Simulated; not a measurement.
# As2S3 (layers cut from the bulk crystal): band gap by G0W0 on PBE

Aim: the quasiparticle gap of As2S3 (layers cut from the bulk crystal), starting from PBE.

Main program and level: unnamed code; PBE, then G0W0 on it, plane waves, PAW.

## (1) The starting structure

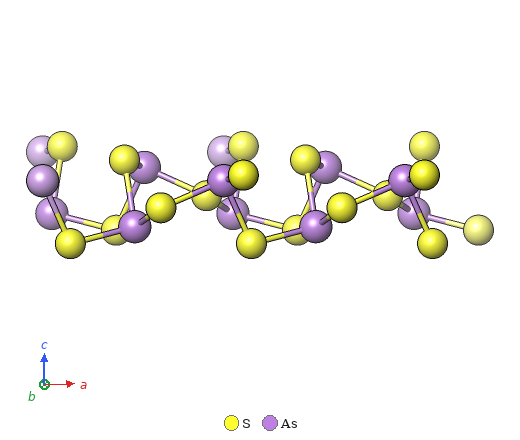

Start, viewed nearly edge on; sulfur yellow, arsenic purple. 2×1×1 cells are drawn. Some periodic images of atoms are drawn too.

The cell holds 10 atoms: 6 S and 4 As. Cell: a = 5.758 Å, b = 8.717 Å, c = 32.200 Å, α = 90.0°, β = 90.0°, γ = 89.9°. It derives from As2S3. Vacuum lies along c.

The start is a generated structure, not a measured one. In the band run's own cell and settings the largest force is 0.06 eV/Å. The Coulomb interaction is cut off across the vacuum.

## (2) Relaxing the structure

The structure is relaxed first.

This step: DFT, PBE-D3(BJ), plane waves, PAW; PAW set soft_1.

input.yaml

```yaml
crystal:
  lattice:
    - [5.7577, 0.0, 0.0]
    - [0.0211472454, 8.7168743483, 0.0]
    - [0.0, 0.0, 32.2]
  atoms:
    - { symbol: S, position: [0.31075044, 0.77483024, 0.4610664899] }
    - { symbol: S, position: [0.05701431, 0.2753013, 0.4619700621] }
    - { symbol: As, position: [0.95509744, 0.87477902, 0.4748617679] }
    - { symbol: As, position: [0.41257913, 0.37426924, 0.4759647856] }
    - { symbol: S, position: [0.80930828, 0.6493313, 0.498874318] }
    - { symbol: S, position: [0.55713654, 0.14949103, 0.501104532] }
    - { symbol: As, position: [0.46575431, 0.72951533, 0.5247060867] }
    - { symbol: As, position: [0.90404855, 0.22692591, 0.5257970202] }
    - { symbol: S, position: [0.01227763, 0.98170595, 0.5383532949] }
    - { symbol: S, position: [0.3555549, 0.48630897, 0.5389335101] }
  periodic: [true, true, false]
kpoints:
  mp_grid: { grid: [4, 2, 1] }
hamiltonian:
  xc: pbe
  dispersion: d3bj
  pseudopotentials: { kind: paw, paw: { folder: soft_1 } }
scf:
  occupations: { method: fermi_dirac, width: 0.02 }
relax:
  f_tol: 0.01
  max_steps: 100
  cell: {}
```

The run is started by

```
> dft run input.yaml --threads 4 --pin off --max-ram 17510MiB --backend cpu --events-out ev --progress --plain --runs-dir out
```

Numbers of over 12 decimals in the logs are rounded to 6 here.

The program printed:

```text
Engine: dft, aarch64-unknown-linux-gnu
Pseudopotentials: kind: paw
Pseudopotential: S, paw, valence charge 6, recommended cutoff 420 eV (normal), soft_1/S.paw
Pseudopotential: As, paw, valence charge 15, recommended cutoff 420 eV (normal), soft_1/As.paw
Functional definition: PBE
  parameter kappa = 0.804
  parameter beta = 0.066725
  exchange = pbe_x(kappa = kappa, mu = beta*pi^2/3)
  correlation = pbe_c(beta = beta)
Crystal: 10 atoms, lattice volume = 1616.091 Å³
Basis set: ecut = 420 eV, 31631 PW (Γ), exchange–correlation on 80×120×432 points (8 copies of the dense FFT grid, shifted against one another)
Bands: 58, of which v1, the nominal top of the filled ones, is band 48 counted from 1 (47 counted from 0)
Symmetry: 1 space group operations
Space group: P1 (ITA 1), of the structure as read, at distance tolerance 1.2e-4 Å
k-points: 6 of 8 (time reversal used)
Non-local potential: S, projectors of the file, l = 0: 2, l = 1: 2, l = 2: 1
Non-local potential: As, projectors of the file, l = 0: 2, l = 1: 2, l = 2: 3, l = 3: 1
PAW form: soft (Blöchl's): semilocal exchange-correlation on the pseudo side does not see the compensation charge
PAW one-centre angular grid: S, 110 points (default); XC on 64 Gauss nodes
PAW one-centre angular grid: As, 590 points (default); XC on 64 Gauss nodes
Initial density: superposition of atomic densities (neutral atoms: chi_scale 0, normalization atom)
Initial wavefunctions: pseudopotential atomic-orbital guess
Functional: x = pbe(κ = 0.804, μ = 0.219515), c = pbe(β = 0.066725)
SCF iter   1: F=—  HF=-24841.378206 eV  |F-HF|=—  |Δ(HF+E_count)|=         —  Δρ=1.59e-2  dr2=5.61e0  ethr=3.10e-3  ⟨swp⟩=10.5  Hψ=1832  notcnv=0
preconditioner: auto → Resta (q_TF=auto, 1.704 Å⁻¹)  ε∞=1.5  [insulator: Δε(μ)=2.799 eV  Ē_g=9.327 eV  σ=0.020 eV  W_gap=1.00  n_scr=134 (ndim 8)  ℏωp=6.9 eV  f_vac=0.807  D(μ)=0.00/eV (n_scr^D=0)  ε∞_Penn≈1.5  vacuum switching on, ρ_ref=6.3e-3 e/Å³]
SCF iter   2: F=—  HF=-24840.091879 eV  |F-HF|=—  |Δ(HF+E_count)|=    1.29e0  Δρ=7.41e-3  dr2=7.60e-1  ethr=3.10e-3  ⟨swp⟩=3.8  Hψ=660  notcnv=0  defer=22
SCF iter   3: F=—  HF=-24839.951084 eV  |F-HF|=—  |Δ(HF+E_count)|=   1.41e-1  Δρ=3.53e-3  dr2=1.32e-1  ethr=7.91e-4  ⟨swp⟩=4.2  Hψ=722  notcnv=0  defer=22
SCF iter   4: F=—  HF=-24839.946230 eV  |F-HF|=—  |Δ(HF+E_count)|=   4.85e-3  Δρ=1.23e-3  dr2=2.03e-2  ethr=1.38e-4  ⟨swp⟩=3.0  Hψ=574  notcnv=0  defer=22
SCF iter   5: F=—  HF=-24839.947756 eV  |F-HF|=—  |Δ(HF+E_count)|=   1.53e-3  Δρ=4.61e-4  dr2=2.04e-2  ethr=2.12e-5  ⟨swp⟩=4.8  Hψ=707  notcnv=0  defer=22
SCF iter   6: F=—  HF=-24839.945032 eV  |F-HF|=—  |Δ(HF+E_count)|=   2.72e-3  Δρ=9.04e-5  dr2=1.23e-4  ethr=2.12e-5  ⟨swp⟩=3.0  Hψ=480  notcnv=0  defer=22
SCF iter   7: F=—  HF=-24839.945105 eV  |F-HF|=—  |Δ(HF+E_count)|=   7.33e-5  Δρ=5.99e-5  dr2=4.55e-5  ethr=1.28e-7  ⟨swp⟩=3.0  Hψ=707  notcnv=0  defer=22
SCF iter   8: F=—  HF=-24839.945044 eV  |F-HF|=—  |Δ(HF+E_count)|=   6.14e-5  Δρ=2.75e-5  dr2=2.48e-5  ethr=4.74e-8  ⟨swp⟩=3.2  Hψ=805  notcnv=0  defer=22
SCF iter   9: F=—  HF=-24839.945042 eV  |F-HF|=—  |Δ(HF+E_count)|=   1.85e-6  Δρ=7.17e-6  dr2=1.92e-6  ethr=2.58e-8  ⟨swp⟩=2.2  Hψ=449  notcnv=0  defer=22
SCF iter  10: F=—  HF=-24839.945042 eV  |F-HF|=—  |Δ(HF+E_count)|=   1.91e-7  Δρ=3.06e-6  dr2=2.10e-7  ethr=2.00e-9  ⟨swp⟩=3.2  Hψ=694  notcnv=0  defer=22
SCF iter  11: F=-24839.945042 eV  HF=-24839.945042 eV  |F-HF|=1.29e-8  |Δ(HF+E_count)|=   7.52e-8  Δρ=1.21e-6  dr2=2.43e-8  ethr=1.04e-10  ⟨swp⟩=6.2  Hψ=1419  notcnv=0
SCF 1 converged in 11 iterations: F = -24839.945042 eV  dr2 = 2.43e-8
  greatest PAW one-centre occupation: 0.999 electrons in one spin orbital (limit 2), on the As atom at site 3 (counted from 0), in its partial waves of l = 2
relax step   1: F+E_penalty+E_count = -24839.94504202 eV  Δ(F+E_penalty+E_count) = +0.000e0 eV  max|allowed force component| = 3.054e-1 eV/Å  Δτ_max = 0.0000 Å  P = +0.722 N/m  Ω = 1616.091 Å³  fix = [c, alpha, beta]  reactions: c +0.000 N/m; alpha +0.000, beta +0.000 N/m/rad  (11 SCF iters, dr2 threshold 1.00e-7 eV, accepted)
[... from here on, the SCF cycles and remarks between the steps are left out ...]
relax step   2: F+E_penalty+E_count = -24839.97009231 eV  Δ(F+E_penalty+E_count) = -2.505e-2 eV  max|allowed force component| = 1.465e-1 eV/Å  Δτ_max = 0.0332 Å  P = +0.232 N/m  Ω = 1626.513 Å³  energy of the carried Pulay correction = -2.016e-4 eV  fix = [c, alpha, beta]  reactions: c +0.000 N/m; alpha -0.000, beta +0.000 N/m/rad  (7 SCF iters, dr2 threshold 1.00e-6 eV, accepted)
relax step   3: F+E_penalty+E_count = -24839.97801664 eV  Δ(F+E_penalty+E_count) = -7.924e-3 eV  max|allowed force component| = 4.504e-2 eV/Å  Δτ_max = 0.0547 Å  P = -0.037 N/m  Ω = 1638.373 Å³  energy of the carried Pulay correction = -4.294e-4 eV  fix = [c, alpha, beta]  reactions: c -0.000 N/m; alpha +0.000, beta -0.000 N/m/rad  (7 SCF iters, dr2 threshold 1.00e-6 eV, accepted)
relax step   4: F+E_penalty+E_count = -24839.97941650 eV  Δ(F+E_penalty+E_count) = -1.400e-3 eV  max|allowed force component| = 8.499e-3 eV/Å  Δτ_max = 0.0168 Å  P = -0.022 N/m  Ω = 1632.399 Å³  energy of the carried Pulay correction = -3.149e-4 eV  fix = [c, alpha, beta]  reactions: c +0.000 N/m; alpha +0.000, beta -0.000 N/m/rad  (7 SCF iters, dr2 threshold 1.27e-7 eV, accepted)
relax step   5: F+E_penalty+E_count = -24839.97986721 eV  Δ(F+E_penalty+E_count) = -4.507e-4 eV  max|allowed force component| = 1.175e-2 eV/Å  Δτ_max = 0.0125 Å  P = -0.014 N/m  Ω = 1628.305 Å³  energy of the carried Pulay correction = -2.361e-4 eV  fix = [c, alpha, beta]  reactions: c +0.000 N/m; alpha -0.000, beta +0.000 N/m/rad  (11 SCF iters, accepted)
relax step   6: F+E_penalty+E_count = -24839.97922013 eV  Δ(F+E_penalty+E_count) = +6.471e-4 eV  max|allowed force component| = 4.633e-2 eV/Å  Δτ_max = 0.0190 Å  P = -0.006 N/m  Ω = 1626.315 Å³  energy of the carried Pulay correction = -1.978e-4 eV  fix = [c, alpha, beta]  (8 SCF iters, dr2 threshold 8.63e-9 eV, rejected (line search))
relax step   7: F+E_penalty+E_count = -24839.98007334 eV  Δ(F+E_penalty+E_count) = -2.061e-4 eV  max|allowed force component| = 3.390e-3 eV/Å  Δτ_max = 0.0081 Å  P = -0.002 N/m  Ω = 1626.994 Å³  energy of the carried Pulay correction = -2.108e-4 eV  fix = [c, alpha, beta]  reactions: c -0.000 N/m; alpha -0.000, beta +0.000 N/m/rad  (11 SCF iters, accepted)
relax step   8: F+E_penalty+E_count = -24839.98034550 eV  Δ(F+E_penalty+E_count) = -2.722e-4 eV  max|allowed force component| = 3.367e-3 eV/Å  Δτ_max = 0.0000 Å  P = -0.001 N/m  Ω = 1626.994 Å³  fix = [c, alpha, beta]  reactions: c -0.000 N/m; alpha -0.000, beta +0.000 N/m/rad  stress off target by 9.91e-3 N/m on what of the cell is left free  SCF on the basis re-selected at this cell (its energy is not comparable with the rows above)  (10 SCF iters)
basis re-selected at this cell: Δ(F+E_penalty+E_count) = -2.722e-4 eV, ΔP = +0.001 N/m vs the last step (what re-selecting the basis moved, of the pressure what is left beyond the Pulay correction that the steps carried, after the strain that the cell walked since its last selection, with what the two solves' SCF thresholds leave and, on support functions, any second-order correction that the steps lacked; it is no m [...]
SCF converged after 10 iterations
Free energy (F): -24839.980345 eV
Harris-Foulkes:  -24839.980345 eV  (|F-HF|=2.53e-9)
Internal energy: -24839.980345 eV  (E = F + TS)
E sigma→0 (E₀):  -24839.980345 eV
Fermi energy:    -4.524926 eV
--- Per-component energies (eV) ---
  E_band       = -2286.454260
  E_kinetic    = 1010.218460
  E_local      = -124238.973772  (includes V_loc(G=0)·N_el)
  E_nonlocal   = -1360.387807
  E_hartree    = 61797.007003
  E_xc         = -807.806793
  E_vxc        = -780.887654  (∫ρ·V_xc dr)
  E_paw        = -11706.537400  (= ΣΔE_a)
  E_vpaw       = -510.437334  (= ΣTr[D̂ρ^β])
  E_aug_tail   = -0.000028  (compensation charges beyond the density's cutoff)
  E_ewald      = 50468.300386
  E_disp       = -1.800396  (pairwise vdW)
  E_smearing   = -0.000000  (= −TS)
  E_closure    = -0.000000  (closes the sum)
  Σ components = -24839.980345   (vs F -24839.980345, Δ=0.00e0)
--- Forces (eV/Å), atoms counted from 1 ---
  atom   1  S     -0.00207423     0.00103409    -0.00068737
  atom   2  S      0.00181876     0.00173618    -0.00180746
  atom   3  As     0.00240261     0.00016632    -0.00292566
  atom   4  As    -0.00206997    -0.00078388    -0.00222697
  atom   5  S      0.00144648    -0.00090667     0.00095563
  atom   6  S     -0.00102176     0.00023455    -0.00147598
  atom   7  As    -0.00145565    -0.00028499     0.00336730
  atom   8  As     0.00013508    -0.00142616     0.00301417
  atom   9  S      0.00170011     0.00005430     0.00102987
  atom  10  S     -0.00088122     0.00017653     0.00075616
  max |Σ_I F_I| component: 3.05e-7 eV/Å
--- 2D stress c σ (N/m, compression-positive) ---
        0.006946       0.000005      -0.000000
        0.000005      -0.009906      -0.000000
       -0.000000      -0.000000       0.000000
  P = ½ c Tr σ = -0.0015 N/m
--- Relaxed structure (7 steps of the walk, 6 accepted, 1 SCFs on fresh bases) ---
  F+E_penalty+E_count = -24839.98034550 eV   max|allowed force component| = 3.367e-3 eV/Å   (the final SCF, on the basis selected at the relaxed cell)
  cell:  # Å, volume = 1626.9939 Å³
    - [5.867095, -0.0055457, 0]
    - [0.013153, 8.612045, 0]
    - [0, 0, 32.2]
  atoms:
    - { symbol: S, position: [0.305973, 0.771151, 0.460596] }
    - { symbol: S, position: [0.061859, 0.270540, 0.460935] }
    - { symbol: As, position: [0.957811, 0.876993, 0.475705] }
    - { symbol: As, position: [0.409983, 0.376512, 0.475907] }
    - { symbol: S, position: [0.805683, 0.647510, 0.499204] }
    - { symbol: S, position: [0.562032, 0.147569, 0.499899] }
    - { symbol: As, position: [0.465604, 0.732318, 0.524534] }
    - { symbol: As, position: [0.903089, 0.231580, 0.524937] }
    - { symbol: S, position: [0.015349, 0.983442, 0.539982] }
    - { symbol: S, position: [0.352139, 0.484843, 0.539933] }
```

The job ended after 1.7 min (4 threads of Arm Neoverse V1, shared host; peak memory 2 GiB).

Step by step:

```tsv
step	energy less that of the first step (eV)	largest force component (eV/Å)	volume (Å³)
1	0.0000	0.3054	1616.09
2	-0.0251	0.1465	1626.51
3	-0.0330	0.0450	1638.37
4	-0.0344	0.0085	1632.40
5	-0.0348	0.0117	1628.30
6	-0.0342	0.0463	1626.31
7	-0.0350	0.0034	1626.99
8*	-0.0353	0.0034	1626.99
```

Relaxation steps marked * repeat the geometry before them on a plane-wave basis chosen anew for their cell, so energy and pressure can jump there. Relaxation step 6 was tried and not accepted.

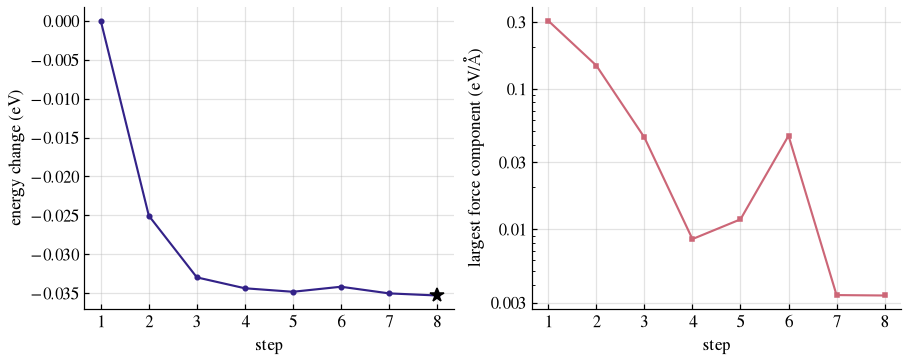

Energy and largest force along the relaxation. Stars mark steps on a basis chosen anew.

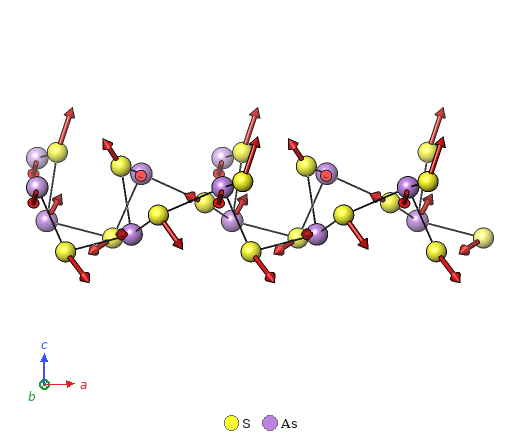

Displacements in the relaxation, exaggerated, measured against the changing cell; the longest in the cell stands for 0.06 Å. 2×1×1 cells are drawn. Some periodic images of atoms are drawn too.

```tsv
cell as run	before	after	change
a (Å)	5.758	5.867	+1.9 %
b (Å)	8.717	8.612	-1.2 %
γ (°)	89.86	89.97	+0.1 %
```

The atoms that moved most (Å, along periodic axes as changes of fractional coordinates times the final cell, across vacuum about the mean position):

```tsv
atom	dx	dy	dz	length
S2	0.028	-0.041	-0.033	0.060
S9	0.018	0.015	0.052	0.057
S6	0.029	-0.017	-0.039	0.051
As8	-0.006	0.040	-0.028	0.049
S1	-0.028	-0.032	-0.015	0.045
S10	-0.020	-0.013	0.032	0.040
As3	0.016	0.019	0.027	0.037
S5	-0.021	-0.016	0.011	0.028
```

[end of part 1 of 2]

[Paths, hosts, dates, memory and timing lines, banners, echoed tables and standing remarks are left out of the program output.]

[Logs are printed without paths, hosts, clocks, repeated set-up lines and the standing remarks that a program may print on its own settings, such as how far it seeks lower states.]

[Runs of the session that timed out or met a known fault of the program may be left out.]

[Cells called generated may have been cut or substituted from an entry of the Crystallography Open Database or the Materials Project.]

[Hosts, paths, dates, database ids (printed as entryN), source tags and the programs' standing remarks are cut or masked in the printed files.]
